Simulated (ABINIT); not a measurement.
# How the form of the self-energy moves the gap of CaSe (Fm-3m), part 3 of 3

How much does the gap of CaSe (Fm-3m) depend on the approximation to the self-energy?

ABINIT 10.8.3; PBE and many-body steps on it, plane waves. Known limits of the many-body steps: not at the basis limit; exchange with frozen shells missing; no spin-orbit coupling; coarse k mesh.

So far. Step 10 (One-shot Hartree-Fock): Against G0W0 in ABINIT (4×4×4 mesh, 84 bands, screening to 152.4 eV, Godby-Needs plasmon pole), the gap moves by +6.202 eV. Step 12 (G0W0, contour deformation): Against G0W0 in ABINIT (4×4×4 mesh, 84 bands, screening to 152.4 eV, Godby-Needs plasmon pole), the gap moves by −0.058 eV.

The database entry behind the starting cell differs from later determinations by our own check (0.1 to 0.3 % short, probably kX units), so it need not match the best structure at ambient conditions.

## Step 14: G0W0, analytic continuation

This step: G0W0 on PBE, plane waves, norm-conserving pseudopotentials.

The input, run.abi:

```
acell 3*1.0 Angstrom
rprim 
  -0.000000000000 2.956000000000 2.956000000000
  2.956000000000 -0.000000000000 2.956000000000
  2.956000000000 2.956000000000 -0.000000000000
ntypat 2
znucl 20 34
natom 2
typat 1 2
xred 
  0.000000000000 0.000000000000 0.000000000000
  0.500000000000 0.500000000000 0.500000000000
pp_dirpath "pseudos"
pseudos "Ca.upf, Se.upf"
ecut 39
ngkpt 4 4 4
nshiftk 1
shiftk 0 0 0
kptopt 1
chksymbreak 0
istwfk *1
occopt 1
irdwfk 1
optdriver 4
nband 84
gwcalctyp 1
ecutsigx 39
symsigma 1
nkptgw 2
kptgw 
  0.0000000000 0.0000000000 0.0000000000
  0.5000000000 0.5000000000 0.0000000000
bdgw 
  11 17
  12 15
ecuteps 5.6
irdscr 1
nomegasi 12
omegasimax 25 eV
indata_prefix "in"
outdata_prefix "out"
tmpdata_prefix "tmp"
```

Launch:

```
> OMP_NUM_THREADS=1 mpirun -n 4 abinit run.abi > log
```

Numbers of over 12 decimals in the logs are rounded to 6 here.

What it wrote:

```text
.Version 10.8.3 of ABINIT. v10.8.2 released Aug 2026.

 Symmetries : space group Fm -3 m (#225); Bravais cF (face-center cubic)
[... echo of the input left out ...]
== DATASET  1 ==================================================================
-   mpi_nproc: 4, omp_nthreads: 1 (-1 if OMP is not activated)

--- !DatasetInfo
iteration_state: {dtset: 1, }
dimensions: {natom: 2, nkpt: 8, mband: 84, nsppol: 1, nspinor: 1, nspden: 1, mpw: 4088, }
cutoff_energies: {ecut:  39.0, pawecutdg:  -1.0, }
[...]
Band     E0 <VxcDFT>   SigX SigC(E0)      Z dSigC/dE  Sig(E)    E-E0       E
[...]
15   4.025 -14.979  -8.054  -4.310   0.786  -0.271 -12.959   2.020   6.044
       15   0.000   0.000   0.000  -0.050  -0.016  -0.026  -0.091  -0.091  -0.091

== END DATASET(S) ==============================================================
================================================================================

 -outvars: echo values of variables after computation  --------
           etotal      0.0000000000E+00
            nband          84
             nkpt           8
          spgroup         225
 [... the other variables as echoed above ...]

 Calculation completed.
```

The job ended after 16 s (4 MPI ranks of Arm Neoverse N1, shared host; peak memory 1.1 GiB; 64 s of CPU time).

This step gave:

```yaml
g0w0_gap_on_the_points_computed: 4.173 eV
starting_gap_on_the_mesh: 2.029 eV
k_of_the_valence_top: 0, 0, 0
k_of_the_conduction_bottom: 0.5, 0.5, 0
least_direct_g0w0_gap_on_the_computed_points: 4.871 eV
```

Against G0W0 in ABINIT (4×4×4 mesh, 84 bands, screening to 152.4 eV, Godby-Needs plasmon pole), the gap moves by −0.115 eV.

## Step 15: Side by side

Times are wall times on 4 MPI ranks of Arm Neoverse N1, shared host, good to a factor of about two. A run's time includes the screening step that it read.

| run | mesh | bands | screening cutoff (eV) | DFT gap (eV) | gap on the mesh (eV) | direct (eV) | ε∞ used | time |
| --- | --- | --- | --- | --- | --- | --- | --- | --- |
| G0W0, Godby-Needs plasmon pole | 4×4×4 | 84 | 152.4 | 2.029 | 4.288 | 5.008 | 5.86 | 71 s |
| G0W0, Hybertsen-Louie plasmon pole | 4×4×4 | 84 | 152.4 | 2.029 | 4.343 | 4.914 | 5.86 | 70 s |
| G0W0, von der Linden-Horsch plasmon pole | 4×4×4 | 84 | 152.4 | 2.029 | 4.424 | 5.089 | 5.86 | 65 s |
| G0W0, Engel-Farid plasmon pole | 4×4×4 | 84 | 152.4 | 2.029 | 4.346 | 4.968 | 5.86 | 65 s |
| one-shot SEX | 4×4×4 | 84 | 152.4 | 2.029 | 3.069 | 3.775 | 5.86 | 61 s |
| one-shot COHSEX | 4×4×4 | 84 | 152.4 | 2.029 | 4.930 | 5.676 | 5.86 | 61 s |
| one-shot Hartree-Fock | 4×4×4 | - | - | 2.029 | 10.490 | 11.052 | - | 5.7 s |
| G0W0, contour deformation | 4×4×4 | 84 | 152.4 | 2.029 | 4.230 | 4.913 | 5.94 | 1.7 min |
| G0W0, analytic continuation | 4×4×4 | 84 | 152.4 | 2.029 | 4.173 | 4.871 | 5.86 | 2.7 min |

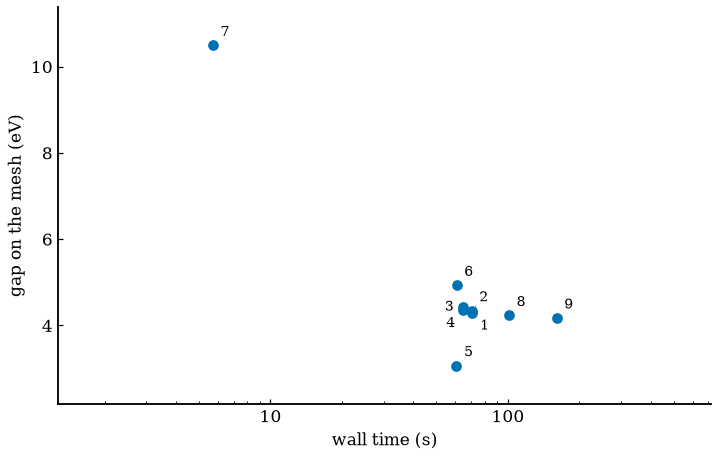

Result against wall time. Points are numbered: 1 G0W0, Godby-Needs plasmon ; 2 G0W0, Hybertsen-Louie plas; 3 G0W0, von der Linden-Horsc; 4 G0W0, Engel-Farid plasmon ; 5 one-shot SEX; 6 one-shot COHSEX; 7 one-shot Hartree-Fock; 8 G0W0, contour deformation; 9 G0W0, analytic continuatio.

## Step 16: Summary of results

| Property | Result |
| --- | --- |
| G0W0, Godby-Needs plasmon pole | 4.288 eV |
| G0W0, Hybertsen-Louie plasmon pole | 4.343 eV |
| G0W0, von der Linden-Horsch plasmon pole | 4.424 eV |
| G0W0, Engel-Farid plasmon pole | 4.346 eV |
| one-shot SEX | 3.069 eV |
| one-shot COHSEX | 4.930 eV |
| one-shot Hartree-Fock | 10.490 eV |
| G0W0, contour deformation | 4.230 eV |
| G0W0, analytic continuation | 4.173 eV |
| known limits | not at the basis limit; exchange with frozen shells missing; no spin-orbit coupling; coarse k mesh |

What this shows: G0W0, Hybertsen-Louie plasmon pole: +0.055 eV against G0W0, Godby-Needs plasmon pole. G0W0, von der Linden-Horsch plasmon pole: +0.136 eV against G0W0, Godby-Needs plasmon pole. G0W0, Engel-Farid plasmon pole: +0.058 eV against G0W0, Godby-Needs plasmon pole. One-shot SEX: −1.219 eV against G0W0, Godby-Needs plasmon pole. One-shot COHSEX: +0.642 eV against G0W0, Godby-Needs plasmon pole. One-shot Hartree-Fock: +6.202 eV against G0W0, Godby-Needs plasmon pole. G0W0, contour deformation: −0.058 eV against G0W0, Godby-Needs plasmon pole. G0W0, analytic continuation: −0.115 eV against G0W0, Godby-Needs plasmon pole. Bare exchange alone opens the gap to 10.49 eV; against G0W0, correlation takes back 6.20 eV. Static COHSEX lies above G0W0: it lacks the factor Z and overstates the Coulomb hole of the filled states. Bands and cutoff are finite, so the gap is not at the basis limit. The miss can reach some tenths of an eV and take either sign; the mesh is an error of its own. In the G0W0 runs levels were corrected at 2 k points alone, so a gap called «on the mesh» is the least over those, and an edge elsewhere would be missed. The 4×4×4 mesh is coarse for this cell, which bears on the long-range parts of exchange and screening. The norm-conserving file of at least one element keeps a d shell over frozen s and p shells of the same row. Exchange with those shells is missing from the self-energy, an error of 0.3 to 0.9 eV in cases checked, whose sign depends on which edge lies on those atoms. The many-body steps are scalar-relativistic: spin-orbit coupling is not in them.

[Paths, hosts, dates, memory and timing lines, banners, echoed tables and standing remarks are left out of the program output.]

[Logs are printed without paths, hosts, clocks, repeated set-up lines and the standing remarks that a program may print on its own settings, such as how far it seeks lower states.]

[Runs of the session that timed out or met a known fault of the program may be left out.]

[Hosts, paths, dates, database ids (printed as entryN), source tags and the programs' standing remarks are cut or masked in the printed files.]

[G0W0 gaps are taken among the corrected bands and points alone; a level outside them can change the order at an edge.]

[Where the unnamed code stands beside ABINIT at settings called matched, ABINIT's density can come from a denser mesh and the files from another edition; pairs whose starting gaps differed by over 0.03 eV were left out, so agreement reads better than it is.]
